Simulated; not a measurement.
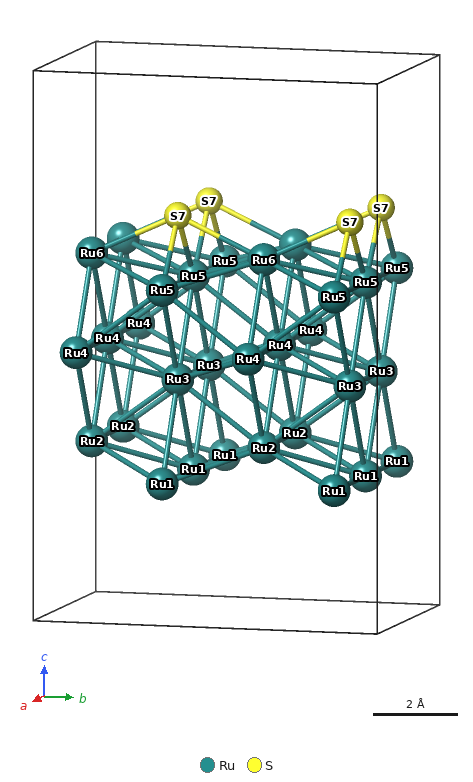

Figure 1. The starting structure (ball-and-stick view of the 2 × 2 repeat of the cell, with the vacuum cut short, seen slightly off an axis; atoms are numbered from 1 in the order of the input). An atom can appear more than once, as a periodic image.

Run report: Ru$_{6}$S, geometry relaxation (part 1 of 2)

Ru$_{6}$S (slab, 7 atoms in the cell), computed with DFT PBE, scalar-relativistic, plane waves, PAW, PAW set soft_1, no spin polarisation.

The structure derives from an entry of the Crystallography Open Database. The input holds or restrains some coordinates. Forces given for the steps count only the free coordinates. Figures and captions count atoms from 1; the log counts them from 0 in places.

The input
```yaml
crystal:
  lattice:
    - [2.7197977462, 0.0, 0.0]
    - [0.0, 4.296659764, 0.0]
    - [0.0, 0.0, 20.8383397922]
  atoms:
    - { symbol: Ru, position: [0.0, 0.75, 0.1919538716] }
    - { symbol: Ru, position: [0.5, 0.25, 0.2296314404] }
    - { symbol: Ru, position: [0.5, 0.75, 0.3049865779] }
    - { symbol: Ru, position: [0.0, 0.25, 0.3407382308] }
    - { symbol: Ru, position: [0.0, 0.75, 0.416857509] }
    - { symbol: Ru, position: [0.5, 0.25, 0.4481326193] }
    - { symbol: S, position: [0.5, 0.75, 0.4953711855] }
basis:
  ecutwfc: 420
kpoints:
  mp_grid: { grid: [10, 6, 1] }
hamiltonian:
  xc: pbe
  pseudopotentials: { kind: paw, paw: { folder: soft_1 } }
scf:
  occupations: { method: gaussian, width: 0.1 }
output:
  forces: true
  eigenvalues: true
relax:
  adjacent_minimum: "off"
  f_tol: 0.025
  max_steps: 16
  constraints: [{ sites: [0, 1, 2, 3, 4, 5] }, { sites: [6], fix: xy }]
efield:
  axis: 3
  dipole_correction: true
  ramp_width: 0.04
```

Launched with:
```bash
dft run input.yaml --threads 4 --pin off --max-ram 12288MiB --backend cpu --events-out ev --progress --plain --runs-dir out
```

Log
```
Engine: dft, x86_64-unknown-linux-gnu
Pseudopotentials: kind: paw
Pseudopotential: Ru, paw, valence charge 16, recommended cutoff 420 eV (normal), [file]
Pseudopotential: S, paw, valence charge 6, recommended cutoff 420 eV (normal), [file]
Functional definition: PBE
  parameter kappa = 0.804
  parameter beta = 0.06672455060314922
  exchange = pbe_x(kappa = kappa, mu = beta*pi^2/3)
  correlation = pbe_c(beta = beta)
Crystal: 7 atoms, lattice volume = 243.518 Å³
Basis set: ecut = 420 eV, 4775 PW (Γ), exchange–correlation on 40×60×288 points (8 copies of the dense FFT grid, shifted against one another)
Bands: 62, of which v1, the nominal top of the filled ones, is band 51 counted from 1 (50 counted from 0)
Symmetry: 4 space group operations
Space group: Pmm2 (ITA 25), of the structure as read, at distance tolerance 6.2e-5 Å
k-points: 24 of 60
Non-local potential: Ru, projectors of the file, l = 0: 3, l = 1: 2, l = 2: 2, l = 3: 1
Non-local potential: S, projectors of the file, l = 0: 2, l = 1: 2, l = 2: 1
PAW form: soft (Blöchl's): semilocal exchange-correlation on the pseudo side does not see the compensation charge
PAW one-centre angular grid: Ru, 590 points (default); XC on 64 Gauss nodes
PAW one-centre angular grid: S, 110 points (default); XC on 64 Gauss nodes
Initial density: superposition of atomic densities (neutral atoms: chi_scale 0, normalization atom)
Initial wavefunctions: pseudopotential atomic-orbital guess
Functional: x = pbe(κ = 0.804, μ = 0.2195149727645171), c = pbe(β = 0.06672455060314922)
SCF iter   1: F=—  HF=-36175.278798 eV  |F-HF|=—  |Δ(HF+E_count)|=         —  Δρ=6.77e-2  dr2=1.95e1  ethr=3.10e-3  p=-0.000 e·Å  D=-9.85e-7 V/Å  ΔV_dip=0.00 eV  dr2_dipole=1.50e0  V_vac-E_F(+/−)=5.75/5.75 eV  ⟨swp⟩=9.8  Hψ=7527  notcnv=0
efield: sawtooth ramp at fractional position 0.8237 (placed from the atoms, in the widest stretch of the axis that holds none; the zero of the levels goes with the place), width 0.0400; the density the first Hamiltonian is built on has a dipole p = -0.000 e·Å; the dipole correction subtracts the counter field D = -9.85e-7 V/Å, which shifts the + side's vacuum level by +0.00 eV against the − side's; the planar-averaged density in the ramp window peaks in size at 1.9e-6 e/Å³
preconditioner: auto → LDOS  [metal: Δε(μ)=0.034 eV  Ē_g=5.892 eV  σ=0.100 eV  W_gap=0.19  n_scr=46 (ndim 8)  ℏωp=17.5 eV  f_vac=0.551  D(μ)=4.73/eV (n_scr^D=26)  β→1.0]
SCF iter   2: F=—  HF=-36176.625116 eV  |F-HF|=—  |Δ(HF+E_count)|=    1.35e0  Δρ=7.54e-2  dr2=2.55e1  ethr=3.10e-3  p=0.033 e·Å  D=2.47e-2 V/Å  ΔV_dip=-0.52 eV  dr2_dipole=1.29e0  V_vac-E_F(+/−)=3.86/4.38 eV  ⟨swp⟩=4.0  Hψ=4142  notcnv=0  defer=59
SCF iter   3: F=—  HF=-36171.505690 eV  |F-HF|=—  |Δ(HF+E_count)|=    5.12e0  Δρ=7.84e-3  dr2=1.26e-1  ethr=3.10e-3  p=0.015 e·Å  D=1.13e-2 V/Å  ΔV_dip=-0.23 eV  dr2_dipole=9.91e-4  V_vac-E_F(+/−)=4.65/4.88 eV  ⟨swp⟩=3.0  Hψ=3944  notcnv=0  defer=57
SCF iter   4: F=—  HF=-36171.483872 eV  |F-HF|=—  |Δ(HF+E_count)|=   2.18e-2  Δρ=1.96e-3  dr2=1.81e-2  ethr=1.24e-4  p=0.005 e·Å  D=3.98e-3 V/Å  ΔV_dip=-0.08 eV  dr2_dipole=5.29e-4  V_vac-E_F(+/−)=4.68/4.76 eV  ⟨swp⟩=3.1  Hψ=3493  notcnv=0  defer=58
SCF iter   5: F=—  HF=-36171.481667 eV  |F-HF|=—  |Δ(HF+E_count)|=   2.20e-3  Δρ=7.82e-4  dr2=2.60e-3  ethr=1.77e-5  p=0.005 e·Å  D=3.71e-3 V/Å  ΔV_dip=-0.08 eV  dr2_dipole=1.36e-6  V_vac-E_F(+/−)=4.63/4.71 eV  ⟨swp⟩=2.7  Hψ=2549  notcnv=0  defer=58
SCF iter   6: F=—  HF=-36171.481674 eV  |F-HF|=—  |Δ(HF+E_count)|=   6.63e-6  Δρ=3.22e-4  dr2=4.24e-4  ethr=2.55e-6  p=0.002 e·Å  D=1.37e-3 V/Å  ΔV_dip=-0.03 eV  dr2_dipole=2.11e-5  V_vac-E_F(+/−)=4.64/4.67 eV  ⟨swp⟩=2.4  Hψ=2377  notcnv=0  defer=58
SCF iter   7: F=—  HF=-36171.481722 eV  |F-HF|=—  |Δ(HF+E_count)|=   4.82e-5  Δρ=1.14e-4  dr2=1.05e-4  ethr=4.15e-7  p=-0.000 e·Å  D=-2.79e-4 V/Å  ΔV_dip=0.01 eV  dr2_dipole=1.59e-5  V_vac-E_F(+/−)=4.64/4.64 eV  ⟨swp⟩=2.9  Hψ=2573  notcnv=0  defer=58
SCF iter   8: F=—  HF=-36171.481719 eV  |F-HF|=—  |Δ(HF+E_count)|=   3.30e-6  Δρ=5.26e-5  dr2=2.00e-5  ethr=1.03e-7  p=-0.002 e·Å  D=-1.35e-3 V/Å  ΔV_dip=0.03 eV  dr2_dipole=3.74e-7  V_vac-E_F(+/−)=4.64/4.61 eV  ⟨swp⟩=2.2  Hψ=2137  notcnv=0  defer=58
SCF iter   9: F=-36171.481721 eV  HF=-36171.481721 eV  |F-HF|=2.20e-7  |Δ(HF+E_count)|=   2.62e-6  Δρ=2.23e-5  dr2=1.94e-6  ethr=1.53e-8  p=-0.003 e·Å  D=-1.92e-3 V/Å  ΔV_dip=0.04 eV  dr2_dipole=3.67e-11  V_vac-E_F(+/−)=4.64/4.60 eV  ⟨swp⟩=14.8  Hψ=7090  notcnv=0
SCF 1 converged in 9 iterations: F = -36171.481721 eV  dr2 = 1.94e-6
  greatest PAW one-centre occupation: 1.000 electrons in one spin orbital (limit 2), on the Ru atom at site 4 (counted from 0), in its partial waves of l = 0
relax step   1: F+E_penalty+E_count = -36171.48172140 eV  Δ(F+E_penalty+E_count) = +0.000e0 eV  max|allowed force component| = 4.668e0 eV/Å  Δτ_max = 0.0000 Å  (9 SCF iters, dr2 threshold 1.56e-5 eV, accepted)
Initial density: handed on by an earlier stage of this run
Initial wavefunctions: those handed on with the density
iter 1 solved again at ethr=1.94e-4 eV; its pass at ethr=3.10e-3 eV (dr2=1.97e-1 eV) is discarded
SCF iter   1: F=—  HF=-36171.934022 eV  |F-HF|=—  |Δ(HF+E_count)|=         —  Δρ=4.87e-3  dr2=1.58e-1  ethr=1.94e-4  p=-0.003 e·Å  D=-1.92e-3 V/Å  ΔV_dip=0.04 eV  dr2_dipole=4.72e-2  V_vac-E_F(+/−)=4.64/4.60 eV  ⟨swp⟩=1.7  Hψ=5684  notcnv=0  defer=54
efield: sawtooth ramp at fractional position 0.8237 (handed on by an earlier solve), width 0.0400; the density the first Hamiltonian is built on has a dipole p = -0.003 e·Å; the dipole correction subtracts the counter field D = -1.92e-3 V/Å, which shifts the + side's vacuum level by +0.04 eV against the − side's; the planar-averaged density in the ramp window peaks in size at 2.3e-6 e/Å³
preconditioner: auto → LDOS  [metal: Δε(μ)=0.014 eV  Ē_g=5.335 eV  σ=0.100 eV  W_gap=0.08  n_scr=46 (ndim 8)  ℏωp=17.5 eV  f_vac=0.552  D(μ)=9.91/eV (n_scr^D=66)  β→1.0]
SCF iter   2: F=—  HF=-36171.931462 eV  |F-HF|=—  |Δ(HF+E_count)|=   2.56e-3  Δρ=2.54e-3  dr2=3.28e-2  ethr=1.55e-4  p=-0.001 e·Å  D=-4.65e-4 V/Å  ΔV_dip=0.01 eV  dr2_dipole=2.32e-6  V_vac-E_F(+/−)=4.64/4.63 eV  ⟨swp⟩=2.1  Hψ=2355  notcnv=0  defer=54
SCF iter   3: F=—  HF=-36171.925434 eV  |F-HF|=—  |Δ(HF+E_count)|=   6.03e-3  Δρ=1.32e-3  dr2=8.84e-3  ethr=3.21e-5  p=0.003 e·Å  D=2.28e-3 V/Å  ΔV_dip=-0.05 eV  dr2_dipole=4.63e-4  V_vac-E_F(+/−)=4.59/4.63 eV  ⟨swp⟩=2.8  Hψ=2889  notcnv=0  defer=54
SCF iter   4: F=—  HF=-36171.923278 eV  |F-HF|=—  |Δ(HF+E_count)|=   2.16e-3  Δρ=3.08e-4  dr2=5.63e-4  ethr=8.66e-6  p=0.003 e·Å  D=2.44e-3 V/Å  ΔV_dip=-0.05 eV  dr2_dipole=1.26e-4  V_vac-E_F(+/−)=4.59/4.64 eV  ⟨swp⟩=2.9  Hψ=2413  notcnv=0  defer=55
SCF iter   5: F=-36171.923167 eV  HF=-36171.923223 eV  |F-HF|=5.58e-5  |Δ(HF+E_count)|=   5.48e-5  Δρ=8.12e-5  dr2=5.81e-5  ethr=9.80e-8  p=0.004 e·Å  D=2.63e-3 V/Å  ΔV_dip=-0.05 eV  dr2_dipole=1.66e-5  V_vac-E_F(+/−)=4.59/4.65 eV  ⟨swp⟩=13.6  Hψ=8950  notcnv=0
SCF 2 converged in 5 iterations: F = -36171.923167 eV  dr2 = 5.81e-5
relax step   2: F+E_penalty+E_count = -36171.92316741 eV  Δ(F+E_penalty+E_count) = -4.414e-1 eV  max|allowed force component| = 1.289e0 eV/Å  Δτ_max = 0.1558 Å  (5 SCF iters, dr2 threshold 1.00e-4 eV, accepted)
SCF iter   1: F=—  HF=-36171.977723 eV  |F-HF|=—  |Δ(HF+E_count)|=         —  Δρ=2.16e-3  dr2=3.03e-2  ethr=2.68e-4  p=0.004 e·Å  D=2.63e-3 V/Å  ΔV_dip=-0.05 eV  dr2_dipole=6.54e-3  V_vac-E_F(+/−)=4.59/4.65 eV  ⟨swp⟩=3.9  Hψ=3699  notcnv=0  defer=56
efield: sawtooth ramp at fractional position 0.8237 (handed on by an earlier solve), width 0.0400; the density the first Hamiltonian is built on has a dipole p = 0.004 e·Å; the dipole correction subtracts the counter field D = 2.63e-3 V/Å, which shifts the + side's vacuum level by -0.05 eV against the − side's; the planar-averaged density in the ramp window peaks in size at 2.9e-6 e/Å³
preconditioner: auto → LDOS  [metal: Δε(μ)=0.009 eV  Ē_g=5.277 eV  σ=0.100 eV  W_gap=0.05  n_scr=46 (ndim 8)  ℏωp=17.5 eV  f_vac=0.550  D(μ)=10.39/eV (n_scr^D=82)  β→1.0]
SCF iter   2: F=—  HF=-36171.977176 eV  |F-HF|=—  |Δ(HF+E_count)|=   5.47e-4  Δρ=1.03e-3  dr2=5.70e-3  ethr=2.98e-5  p=0.003 e·Å  D=2.36e-3 V/Å  ΔV_dip=-0.05 eV  dr2_dipole=2.63e-5  V_vac-E_F(+/−)=4.62/4.67 eV  ⟨swp⟩=2.0  Hψ=2337  notcnv=0  defer=56
SCF iter   3: F=—  HF=-36171.976291 eV  |F-HF|=—  |Δ(HF+E_count)|=   8.85e-4  Δρ=5.57e-4  dr2=1.61e-3  ethr=5.58e-6  p=0.005 e·Å  D=3.42e-3 V/Å  ΔV_dip=-0.07 eV  dr2_dipole=3.67e-5  V_vac-E_F(+/−)=4.60/4.67 eV  ⟨swp⟩=2.8  Hψ=2710  notcnv=0  defer=56
SCF iter   4: F=—  HF=-36171.975907 eV  |F-HF|=—  |Δ(HF+E_count)|=   3.84e-4  Δρ=1.32e-4  dr2=1.16e-4  ethr=1.58e-6  p=0.005 e·Å  D=3.45e-3 V/Å  ΔV_dip=-0.07 eV  dr2_dipole=1.68e-5  V_vac-E_F(+/−)=4.60/4.68 eV  ⟨swp⟩=2.4  Hψ=2213  notcnv=0  defer=56
SCF iter   5: F=-36171.975884 eV  HF=-36171.975900 eV  |F-HF|=1.63e-5  |Δ(HF+E_count)|=   7.50e-6  Δρ=4.76e-5  dr2=1.87e-5  ethr=9.80e-8  p=0.005 e·Å  D=3.51e-3 V/Å  ΔV_dip=-0.07 eV  dr2_dipole=3.43e-6  V_vac-E_F(+/−)=4.61/4.68 eV  ⟨swp⟩=12.3  Hψ=7664  notcnv=0
SCF 3 converged in 5 iterations: F = -36171.975884 eV  dr2 = 1.87e-5
relax step   3: F+E_penalty+E_count = -36171.97588364 eV  Δ(F+E_penalty+E_count) = -5.272e-2 eV  max|allowed force component| = 3.824e-1 eV/Å  Δτ_max = 0.0649 Å  (5 SCF iters, dr2 threshold 1.00e-4 eV, accepted)
SCF iter   1: F=—  HF=-36171.983112 eV  |F-HF|=—  |Δ(HF+E_count)|=         —  Δρ=1.23e-3  dr2=8.87e-3  ethr=8.52e-5  p=0.005 e·Å  D=3.51e-3 V/Å  ΔV_dip=-0.07 eV  dr2_dipole=1.16e-3  V_vac-E_F(+/−)=4.61/4.68 eV  ⟨swp⟩=3.1  Hψ=3440  notcnv=0  defer=52
efield: sawtooth ramp at fractional position 0.8237 (handed on by an earlier solve), width 0.0400; the density the first Hamiltonian is built on has a dipole p = 0.005 e·Å; the dipole correction subtracts the counter field D = 3.51e-3 V/Å, which shifts the + side's vacuum level by -0.07 eV against the − side's; the planar-averaged density in the ramp window peaks in size at 2.4e-6 e/Å³
preconditioner: auto → LDOS  [metal: Δε(μ)=0.023 eV  Ē_g=5.247 eV  σ=0.100 eV  W_gap=0.13  n_scr=46 (ndim 8)  ℏωp=17.5 eV  f_vac=0.549  D(μ)=10.62/eV (n_scr^D=90)  β→1.0]
SCF iter   2: F=—  HF=-36171.982719 eV  |F-HF|=—  |Δ(HF+E_count)|=   3.93e-4  Δρ=5.45e-4  dr2=1.52e-3  ethr=8.69e-6  p=0.004 e·Å  D=2.78e-3 V/Å  ΔV_dip=-0.06 eV  dr2_dipole=1.61e-7  V_vac-E_F(+/−)=4.64/4.69 eV  ⟨swp⟩=2.0  Hψ=2345  notcnv=0  defer=51
SCF iter   3: F=—  HF=-36171.982509 eV  |F-HF|=—  |Δ(HF+E_count)|=   2.10e-4  Δρ=3.21e-4  dr2=5.47e-4  ethr=1.49e-6  p=0.005 e·Å  D=3.41e-3 V/Å  ΔV_dip=-0.07 eV  dr2_dipole=1.47e-5  V_vac-E_F(+/−)=4.62/4.69 eV  ⟨swp⟩=2.8  Hψ=2775  notcnv=0  defer=51
SCF iter   4: F=—  HF=-36171.982390 eV  |F-HF|=—  |Δ(HF+E_count)|=   1.19e-4  Δρ=9.77e-5  dr2=6.18e-5  ethr=5.36e-7  p=0.005 e·Å  D=3.39e-3 V/Å  ΔV_dip=-0.07 eV  dr2_dipole=7.60e-6  V_vac-E_F(+/−)=4.63/4.70 eV  ⟨swp⟩=2.1  Hψ=2070  notcnv=0  defer=51
SCF iter   5: F=-36171.982376 eV  HF=-36171.982382 eV  |F-HF|=6.48e-6  |Δ(HF+E_count)|=   8.02e-6  Δρ=3.03e-5  dr2=7.32e-6  ethr=1.09e-8  p=0.005 e·Å  D=3.38e-3 V/Å  ΔV_dip=-0.07 eV  dr2_dipole=1.43e-6  V_vac-E_F(+/−)=4.63/4.70 eV  ⟨swp⟩=12.0  Hψ=8310  notcnv=0
SCF 4 converged in 5 iterations: F = -36171.982376 eV  dr2 = 7.32e-6
relax step   4: F+E_penalty+E_count = -36171.98237570 eV  Δ(F+E_penalty+E_count) = -6.492e-3 eV  max|allowed force component| = 3.080e-3 eV/Å  Δτ_max = 0.0347 Å  (5 SCF iters, dr2 threshold 1.11e-5 eV, accepted)
iter 1 solved again at ethr=7.17e-9 eV; its pass at ethr=3.10e-3 eV (dr2=7.31e-6 eV) is discarded
SCF iter   1: F=—  HF=-36171.982433 eV  |F-HF|=—  |Δ(HF+E_count)|=         —  Δρ=3.03e-5  dr2=7.31e-6  ethr=7.17e-9  p=0.005 e·Å  D=3.38e-3 V/Å  ΔV_dip=-0.07 eV  dr2_dipole=1.43e-6  V_vac-E_F(+/−)=4.63/4.70 eV  ⟨swp⟩=1.0  Hψ=3648  notcnv=0
efield: sawtooth ramp at fractional position 0.8237 (handed on by an earlier solve), width 0.0400; the density the first Hamiltonian is built on has a dipole p = 0.005 e·Å; the dipole correction subtracts the counter field D = 3.38e-3 V/Å, which shifts the + side's vacuum level by -0.07 eV against the − side's; the planar-averaged density in the ramp window peaks in size at 2.3e-6 e/Å³
preconditioner: auto → LDOS  [metal: Δε(μ)=0.023 eV  Ē_g=5.247 eV  σ=0.100 eV  W_gap=0.13  n_scr=46 (ndim 8)  ℏωp=17.5 eV  f_vac=0.549  D(μ)=10.58/eV (n_scr^D=90)  β→1.0]
SCF iter   2: F=—  HF=-36171.982384 eV  |F-HF|=—  |Δ(HF+E_count)|=   4.91e-5  Δρ=3.77e-5  dr2=9.60e-6  ethr=7.17e-9  p=0.005 e·Å  D=3.44e-3 V/Å  ΔV_dip=-0.07 eV  dr2_dipole=4.36e-7  V_vac-E_F(+/−)=4.63/4.70 eV  ⟨swp⟩=2.0  Hψ=2456  notcnv=0
SCF iter   3: F=—  HF=-36171.982383 eV  |F-HF|=—  |Δ(HF+E_count)|=   1.58e-6  Δρ=8.40e-6  dr2=6.66e-7  ethr=7.17e-9  p=0.005 e·Å  D=3.45e-3 V/Å  ΔV_dip=-0.07 eV  dr2_dipole=1.56e-7  V_vac-E_F(+/−)=4.63/4.70 eV  ⟨swp⟩=2.2  Hψ=2091  notcnv=0
SCF iter   4: F=-36171.982383 eV  HF=-36171.982383 eV  |F-HF|=2.91e-9  |Δ(HF+E_count)|=   7.12e-8  Δρ=2.39e-6  dr2=1.24e-8  ethr=9.80e-11  p=0.005 e·Å  D=3.48e-3 V/Å  ΔV_dip=-0.07 eV  dr2_dipole=1.18e-9  V_vac-E_F(+/−)=4.63/4.70 eV  ⟨swp⟩=5.3  Hψ=7438  notcnv=0
SCF 5 converged in 4 iterations: F = -36171.982383 eV  dr2 = 1.24e-8
relax step   5: F+E_penalty+E_count = -36171.98238265 eV  Δ(F+E_penalty+E_count) = -6.943e-6 eV  max|allowed force component| = 2.448e-3 eV/Å  Δτ_max = 0.0000 Å  (4 SCF iters, accepted)
```

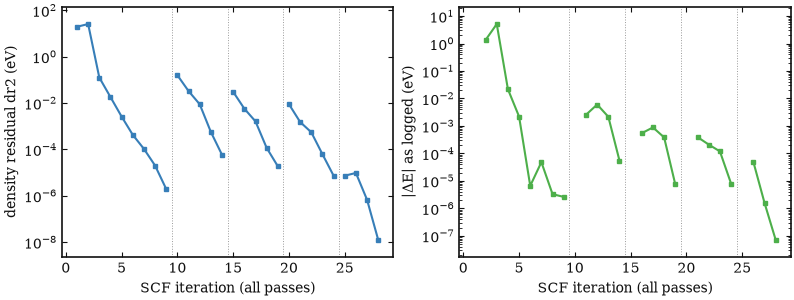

Figure 2. Convergence of the self-consistent field: density residual dr2 and size of the energy change against the SCF iteration. The dotted lines part the SCF passes of the relaxation: geometry steps, rejected trials and re-solves on a re-selected basis. The 5 passes take 4 to 9 iterations each, 28 in all.

Timing: a run of the PBE relaxation behind this (7 atoms in its input) needed 11 s (wall time) on 4 threads of AMD EPYC 9R45 (Zen 5), with a peak memory of 0.81 GiB. The host was shared, so the time is rough. The program was a development build.
